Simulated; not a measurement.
# Charge state +2 of F_N in AlN (F-43m), part 2 of 2

Aim: the structure, spin and electronic states of F_N in AlN (F-43m) with charge +2. The model is a cell of 54 host atoms with 1 N taken out and 1 F put in.

Plane-wave PAW DFT, r2SCAN and PBEsol; relaxation and single points of a defect supercell at fixed charge in a uniform background.

So far: The starting structure; Relaxation, r2SCAN.

## (2) Relaxation, r2SCAN (continued)

Level of this step: plane-wave PAW DFT, r2SCAN; relaxation of all atoms of a defect supercell at fixed charge in a uniform background.

Step by step:

| step | energy less that of the first step (eV) | largest force component (eV/Å) |
| --- | --- | --- |
| 1 | 0.0000 | 3.7851 |
| 2 | -2.8731 | 1.8964 |
| 3 | -3.8602 | 0.1463 |
| 4 | -3.8646 | 0.0214 |
| 5 | -3.8639 | 0.0413 |
| 6 | -3.8648 | 0.0127 |

Relaxation step 5 was tried and not accepted.

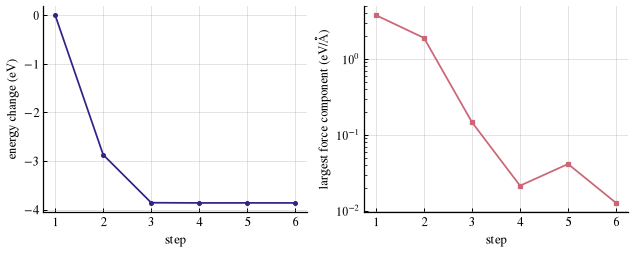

Energy and largest force along the relaxation.

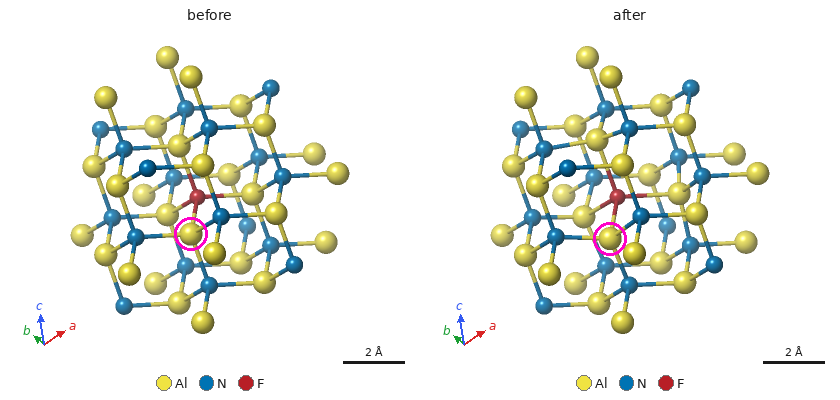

Before and after: the atoms that start within 5 Å of the centre. Al27, which moves most, is ringed if it is among them.

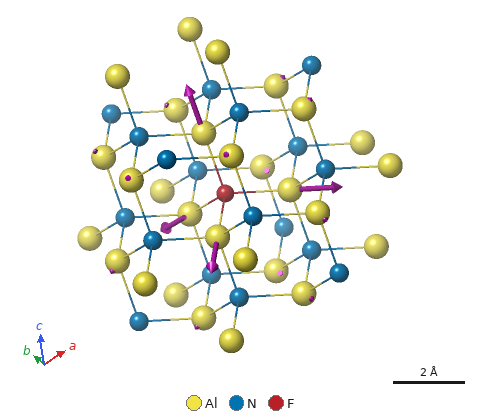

Displacements in the relaxation from the typed sites near the centre, exaggerated, the mean shift taken out; the longest in the cell stands for 0.23 Å.

The atoms that moved most (Å, from the sites as typed, ahead of the random displacement, the mean shift of all atoms taken out):

| atom | dx | dy | dz | length |
| --- | --- | --- | --- | --- |
| Al27 | -0.133 | -0.133 | -0.133 | 0.231 |
| Al33 | 0.131 | -0.132 | 0.132 | 0.228 |
| Al45 | -0.130 | 0.129 | 0.128 | 0.224 |
| Al29 | 0.127 | 0.127 | -0.128 | 0.221 |
| Al31 | 0.000 | -0.021 | -0.003 | 0.021 |
| Al11 | -0.003 | 0.000 | -0.021 | 0.021 |
| Al39 | -0.021 | -0.003 | 0.000 | 0.021 |
| Al23 | 0.000 | -0.003 | -0.021 | 0.021 |

The largest force component ends at 0.0127 eV/Å, within the tolerance of 0.02 eV/Å. The energy fell by 3.86 eV, counted from the randomly displaced start.

Neighbours of F28 at the end:

| atom | distance (Å) |
| --- | --- |
| Al29 | 2.108 |
| Al45 | 2.114 |
| Al33 | 2.125 |
| Al27 | 2.125 |
| N24 | 3.075 |
| N40 | 3.078 |
| N22 | 3.078 |
| N12 | 3.079 |
| N30 | 3.079 |
| N10 | 3.082 |
| N46 | 3.082 |
| N44 | 3.083 |
| N26 | 3.084 |
| N16 | 3.085 |
| N34 | 3.086 |
| N32 | 3.088 |

## (3) Levels and charges at this geometry

The relaxed structure is kept and the sampling changed to a 2×2×2 shifted mesh. This run also reports how far each state near the gap is spread.

The sampling is now a 2×2×2 shifted mesh.

qp2.point/input.yaml

```yaml
crystal:
  checkpoint: "../qp2.relax.run"
  host: checkpoint
total_charge: 2
basis:
  ecutwfc: 500
  xc_grid: 2
hamiltonian:
  xc: r2scan
kpoints:
  mp_grid: { grid: [2, 2, 2], shift: [0.5, 0.5, 0.5] }
scf:
  occupations: { method: fermi_dirac, width: 0.01 }
  max_iter: 80
output:
  forces: true
  eigenvalues: true
  charged_corrections:
    epsilon: 4.64
    static_epsilon: 8.52
    defect_position: [0.416667, 0.416667, 0.416667]
  eigenstates: { localisation: true }
  populations: true
  band_densities: [{ bands: [v1, v1] }, { bands: [c1, c1] }]
  write_density: true
  write_potential: true
  volumetric_format: npy
checkpoint:
  read: "../qp2.relax.run"
  write: "../qp2.point.run"
  compress: false
  write_wavefunctions: false
  write_every: 100000
```

On the command line:

```bash
$ dft run input.yaml --threads 4 --pin off --max-ram 7536MiB --backend cpu --events-out ev --progress --plain --runs-dir out
```

Numbers of over 12 decimals in the logs are rounded to 6 here.

What it wrote:

```text
[...]
crystal.checkpoint: the structure is that of <dir>, a `relax` run, at its step 6: its result, under r2scan at a charge of 2 e; 54 atoms read, 0 with a starting moment; crystal.structure_sha256 for this input is
[...]
Crystal: 54 atoms, lattice volume = 563.217 Å³
Basis set: ecut = 500 eV, 14331 PW (Γ), exchange–correlation on 144×144×144 points (8 copies of the dense FFT grid, shifted against one another)
Bands: 162, of which v1, the nominal top of the filled ones, is band 108 counted from 1 (107 counted from 0)
Symmetry: 1 space group operations
[...]
k-points: 4 of 8 (time reversal used)
[...]
SCF iter   7: F=-25508.487370 eV  HF=-25508.487370 eV  |F-HF|=1.66e-9  |Δ(HF+E_count)|=   5.69e-8  Δρ=1.30e-6  dr2=7.77e-9  dr2_τ=6.76e-10  ethr=4.63e-11  ⟨swp⟩=17.2  Hψ=4867  notcnv=0
SCF 1 converged in 7 iterations: F = -25508.487370 eV  dr2 = 7.77e-9
[...]
SCF converged after 7 iterations
Free energy (F): -25508.487370 eV
[...]
Internal energy: -25508.487370 eV  (E = F + TS)
E sigma→0 (E₀):  -25508.487370 eV
Fermi energy:    8.804001 eV
[...]
--- Forces (eV/Å), atoms counted from 1 ---
  atom   1  Al     0.03731568     0.03733510     0.03426845
  atom   2  N     -0.04307041    -0.04433267    -0.04431540
  [... 24 atoms left out ...]
  atom  27  Al     0.03790452     0.04058597     0.03868885
  atom  28  F      0.01076625    -0.00308266     0.01961912
  atom  29  Al     0.01631349     0.01783848     0.05114632
  atom  30  N     -0.04656488    -0.04455434    -0.02423584
  [... 1 atom left out ...]
  atom  32  N     -0.05624634    -0.03911181    -0.03143184
  atom  33  Al     0.00344462     0.06464089     0.00200799
  atom  34  N     -0.04206594    -0.02173945    -0.04550381
  [... 9 atoms left out ...]
  atom  44  N     -0.04075268    -0.05449120    -0.03301027
  atom  45  Al     0.05711896     0.00913192     0.01306220
  atom  46  N     -0.02334122    -0.04272257    -0.04607385
  [... 8 atoms left out ...]
  max |Σ_I F_I| component: 1.20e-1 eV/Å
--- Charged-cell corrections in eV (Makov–Payne, q = +2.000 e, ε = 4.640 of the electrons, 8.520 with the ions) ---
[...]
E_corr1          = +2.170758  (monopole, q²α_M/2εL)
  F Makov-Payne    = n/a  (the rows are of the electrons' constant alone; dft place-levels tells what screens the charge)
[...]
--- Band table (eV) ---
[...]
[... further k-points left out ...]
--- Löwdin populations: 54 sites ---
  site symbol       q [e]
     0     Al      1.8517
     1      N      6.0366
  [... 24 atoms left out ...]
    26     Al      1.7859
    27      F      7.4075
    28     Al      1.7857
    29      N      6.0455
  [... 1 atom left out ...]
    31      N      6.0454
    32     Al      1.7865
    33      N      6.0454
  [... 9 atoms left out ...]
    43      N      6.0455
    44     Al      1.7861
    45      N      6.0455
  [... 8 atoms left out ...]
  spilling = 0.008106 (of n_electrons = 216.000000)
--- Band densities, each state counted as filled ---
  window                                       electrons  max residual (eV)  cut levels
  bands: [v1, v1]                               2.000000             2.5e-9           1
  bands: [c1, c1]                               2.000000             2.1e-4           0
```

It took 45 s on 4 threads of Arm Neoverse V1, shared host; peak memory 2.5 GiB.

Under r2SCAN at a 2×2×2 shifted mesh the largest force component on this structure is 0.06 eV/Å.

From eigenstates.tsv, first k-point; energies on the run's zero. The participation number counts the atoms that a state is spread over, of 54; bands count from 0.

| spin | band | energy (eV) | occupation | participation | largest share on | share |
| --- | --- | --- | --- | --- | --- | --- |
| both | 102 | 6.361 | 2.00 | 25.9 | N52 | 0.07 |
| both | 103 | 6.361 | 2.00 | 26.2 | N48 | 0.07 |
| both | 104 | 6.451 | 2.00 | 27.8 | N36 | 0.06 |
| both | 105 | 6.451 | 2.00 | 27.8 | N48 | 0.06 |
| both | 106 | 6.700 | 2.00 | 23.8 | N42 | 0.07 |
| both | 107 | 6.701 | 2.00 | 23.8 | N8 | 0.07 |
| both | 108 | 11.014 | 0.00 | 19.5 | F28 | 0.15 |
| both | 109 | 11.721 | 0.00 | 45.2 | Al27 | 0.04 |
| both | 110 | 11.839 | 0.00 | 46.3 | Al3 | 0.04 |
| both | 111 | 11.842 | 0.00 | 46.4 | Al7 | 0.04 |
| both | 112 | 12.330 | 0.00 | 45.1 | Al33 | 0.04 |

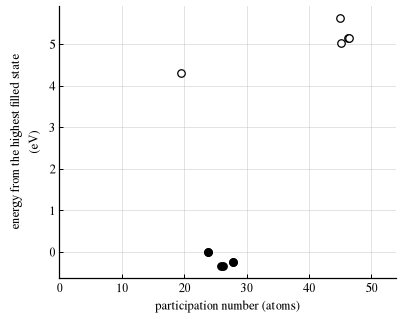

States next to the filling edge at the first k-point: energy against spread. Filled marks are occupied, open marks empty.

Under r2SCAN at the first k-point of a 2×2×2 shifted mesh, the highest filled state is spread over 24 of 54 atoms, and the lowest empty one, 4.31 eV above it, is spread over 20 of 54 atoms.

Valence electrons by atom (Löwdin), nearest atoms first, with the excess over far atoms of the same element, which can also hold differences between inequivalent host sites (the log counts sites from 0):

| atom | distance from the centre (Å) | electrons | excess |
| --- | --- | --- | --- |
| F28 | 0.01 | 7.407 | - |
| Al45 | 2.11 | 1.786 | -0.067 |
| Al29 | 2.11 | 1.786 | -0.067 |
| Al33 | 2.12 | 1.787 | -0.066 |
| Al27 | 2.13 | 1.786 | -0.067 |
| N46 | 3.08 | 6.045 | 0.001 |
| N44 | 3.08 | 6.045 | 0.001 |
| N34 | 3.08 | 6.045 | 0.001 |

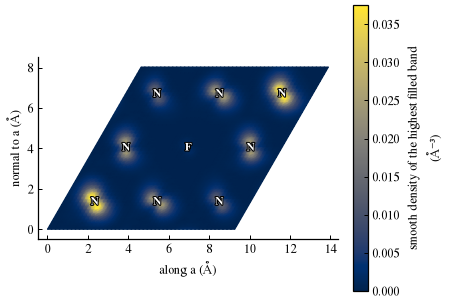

Smooth density of the highest filled band in the ac plane at fractional y = 0.417, through the centre, with atoms of N and F within 0.45 Å of it.

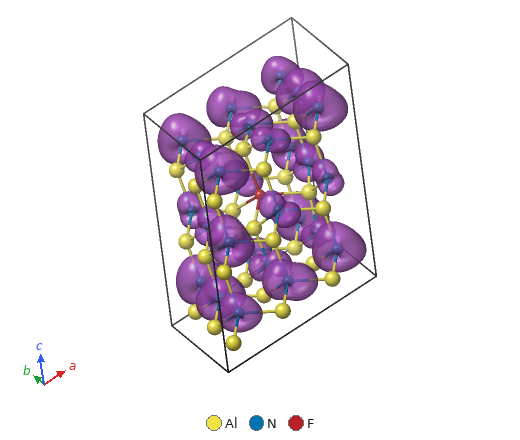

Surface of smooth density of the highest filled band = 0.0076 Å⁻³, which holds about 70 % of the integral of its size.

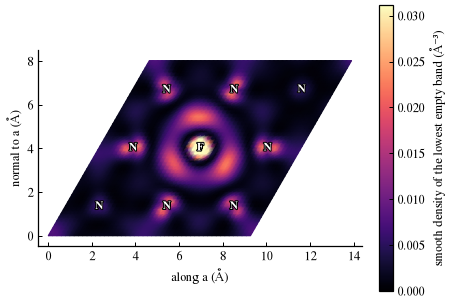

Smooth density of the lowest empty band in the ac plane at fractional y = 0.417, through the centre, with atoms of N and F within 0.45 Å of it.

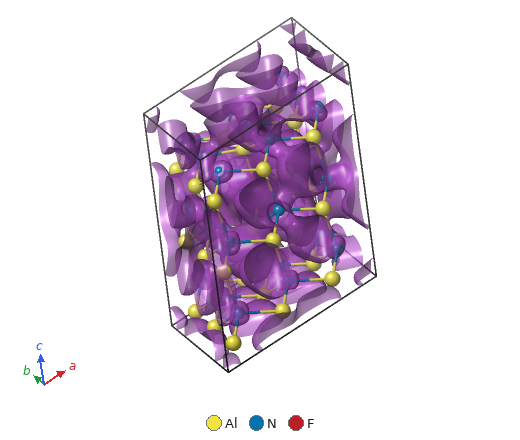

Surface of smooth density of the lowest empty band = 0.0039 Å⁻³, which holds about 70 % of the integral of its size.

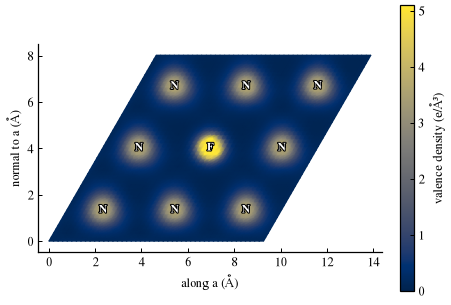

Valence density in the ac plane at fractional y = 0.417, through the centre, with atoms of N and F within 0.45 Å of it. It is the smooth field of the valence electrons, not physical close to the nuclei.

## (4) Single point, PBEsol

PBEsol on the same structure is run to see how far the result rests on the functional, though not on the errors that semilocal functionals share. This run also reports how far each state near the gap is spread.

qp2.pbesol/input.yaml, as its differences from qp2.point/input.yaml of step 3:

```diff
@@ -5,6 +5,6 @@
 basis:
-  ecutwfc: 500
+  ecutwfc: 420
   xc_grid: 2
 hamiltonian:
-  xc: r2scan
+  xc: pbesol
 kpoints:
@@ -27,5 +27,5 @@
   volumetric_format: npy
+  elf: true
 checkpoint:
-  read: "../qp2.relax.run"
-  write: "../qp2.point.run"
+  write: "../qp2.pbesol.run"
   compress: false
```

What it wrote:

```text
[...]
Crystal: 54 atoms, lattice volume = 563.217 Å³
Basis set: ecut = 420 eV, 10969 PW (Γ), exchange–correlation on 128×128×128 points (8 copies of the dense FFT grid, shifted against one another)
Bands: 162, of which v1, the nominal top of the filled ones, is band 108 counted from 1 (107 counted from 0)
Symmetry: 1 space group operations
[...]
k-points: 4 of 8 (time reversal used)
[...]
SCF iter   1: F=—  HF=-24897.338243 eV  |F-HF|=—  |Δ(HF+E_count)|=         —  Δρ=4.35e-3  dr2=1.24e-1  ethr=1.77e-3  ⟨swp⟩=6.2  Hψ=3025  notcnv=0  defer=94
[...]
SCF iter   8: F=-24897.305468 eV  HF=-24897.305468 eV  |F-HF|=2.75e-8  |Δ(HF+E_count)|=   2.47e-8  Δρ=2.68e-6  dr2=3.87e-8  ethr=4.63e-11  ⟨swp⟩=20.8  Hψ=5282  notcnv=0
SCF 1 converged in 8 iterations: F = -24897.305468 eV  dr2 = 3.87e-8
[...]
SCF converged after 8 iterations
Free energy (F): -24897.305468 eV
[...]
atom  46  N      0.04537855    -0.01603151    -0.01799665
  [... 8 atoms left out ...]
  max |Σ_I F_I| component: 1.89e-6 eV/Å
[...]
E_corr1          = +2.170758  (monopole, q²α_M/2εL)
[...]
--- Band table (eV) ---
[...]
[... further k-points left out ...]
--- Löwdin populations: 54 sites ---
  site symbol       q [e]
     0     Al      1.9250
     1      N      5.9663
  [... 24 atoms left out ...]
    26     Al      1.8592
    27      F      7.3659
    28     Al      1.8591
    29      N      5.9771
  [... 1 atom left out ...]
    31      N      5.9769
    32     Al      1.8598
    33      N      5.9769
  [... 9 atoms left out ...]
    43      N      5.9770
    44     Al      1.8594
    45      N      5.9770
  [... 8 atoms left out ...]
  spilling = 0.007454 (of n_electrons = 216.000000)
--- Band densities, each state counted as filled ---
  window                                       electrons  max residual (eV)  cut levels
  bands: [v1, v1]                               2.000000             2.8e-9           1
  bands: [c1, c1]                               2.000000             1.3e-4           0
[key lines of the parts left out:]
Fermi energy:    8.604128 eV
```

It took 27 s on 4 threads; peak memory 1.9 GiB; 1.8 min of CPU time.

Under PBEsol at a 2×2×2 shifted mesh the largest force component on this structure is 0.12 eV/Å, so it isn't at rest in these settings.

Under PBEsol at the first k-point of a 2×2×2 shifted mesh, the highest filled state is spread over 24 of 54 atoms, and the lowest empty one, 3.61 eV above it, is spread over 20 of 54 atoms.

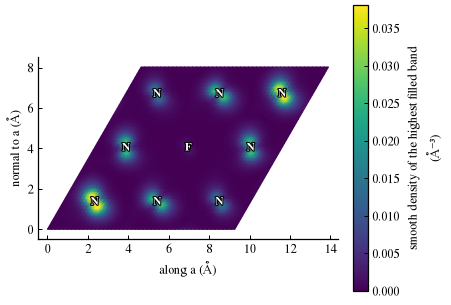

Smooth density of the highest filled band in the ac plane at fractional y = 0.417, through the centre, with atoms of N and F within 0.45 Å of it.

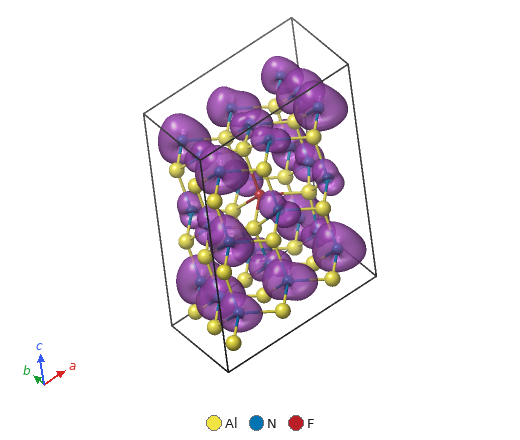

Surface of smooth density of the highest filled band = 0.0077 Å⁻³, which holds about 70 % of the integral of its size.

From the caveats of place-levels on the r2SCAN run of this state at a 2×2×2 shifted mesh, each cut to its opening words:

- charge +2: it parts from the run at its places by a charge that spreads by about 2.1 Å along one vector (1.3 Å or more is wide), by its potential at epsilon 4.64, taken [...]
- charge +2: its alignment with the host at atomic sites is doubtful: the mean over the far sites moves by -0.2691 eV from their farther parts to their nearer, more than [...]

## (5) Outcome

| Quantity | Value |
| --- | --- |
| charge | +2 |
| total moment | none, the run has no spin polarisation |
| energy gained in the first finished relaxation of this state as set up | 3.86 eV, from the randomly displaced start |
| largest displacement from the ideal sites (r2SCAN) | 0.23 Å |
| neighbours of F28 (r2SCAN) | Al 2.11, Al 2.11, Al 2.12, Al 2.13, N 3.08, N 3.08, N 3.08, N 3.08, N 3.08, N 3.08, N 3.08, N 3.08, N 3.08, N 3.09 Å |
| move of F28 off its site | 0.01 Å |
| highest filled state at the first k-point (r2SCAN, 2×2×2 shifted mesh) | spread over 24 of 54 atoms |
| lowest empty state at the first k-point (r2SCAN, 2×2×2 shifted mesh) | 4.31 eV above it, spread over 20 of 54 atoms |
| highest filled state at the first k-point (PBEsol, 2×2×2 shifted mesh) | spread over 24 of 54 atoms |
| lowest empty state at the first k-point (PBEsol, 2×2×2 shifted mesh) | 3.61 eV above it, spread over 20 of 54 atoms |

At charge +2 the cell relaxes by 3.86 eV from its start (a figure that depends in part on that start) in its first finished relaxation; after the last one (r2SCAN) atoms stand up to 0.23 Å from the ideal sites; at the first k-point (r2SCAN, 2×2×2 shifted mesh) the highest filled state is spread over 24 of 54 atoms and the lowest empty one lies 4.31 eV above it. place-levels (r2SCAN) holds charge +2 at 0 μB, and puts (+2/+1) at 3.21 eV above the valence top, with a gap of 3.93 eV. The energy fell by 3.865 eV from the randomly displaced start; against the sites as typed, Al27 ends farthest off, by 0.23 Å, once the mean shift is taken out. Against a neutral run at the same places, place-levels reads the difference in charge as wide (2.14 Å where it is widest against the cell, wide from 1.31 Å); the carrier so read can be that of either run. What this leaves open (r2SCAN results): r2SCAN makes the gap too small and tends to spread out bound carriers.

[Logs are printed without paths, hosts, clocks, repeated set-up lines and the standing remarks that a program may print on its own settings, such as how far it seeks lower states.]

[Hosts, paths, dates, database ids (printed as entryN), source tags and the programs' standing remarks are cut or masked in the printed files.]

[A defect's name tells the site on which it was built; relaxed atoms can leave that site.]

[For some hosts the program warned that the k-mesh of the response run may be too coarse for force constants and the static dielectric constant; such warnings are not shown here.]
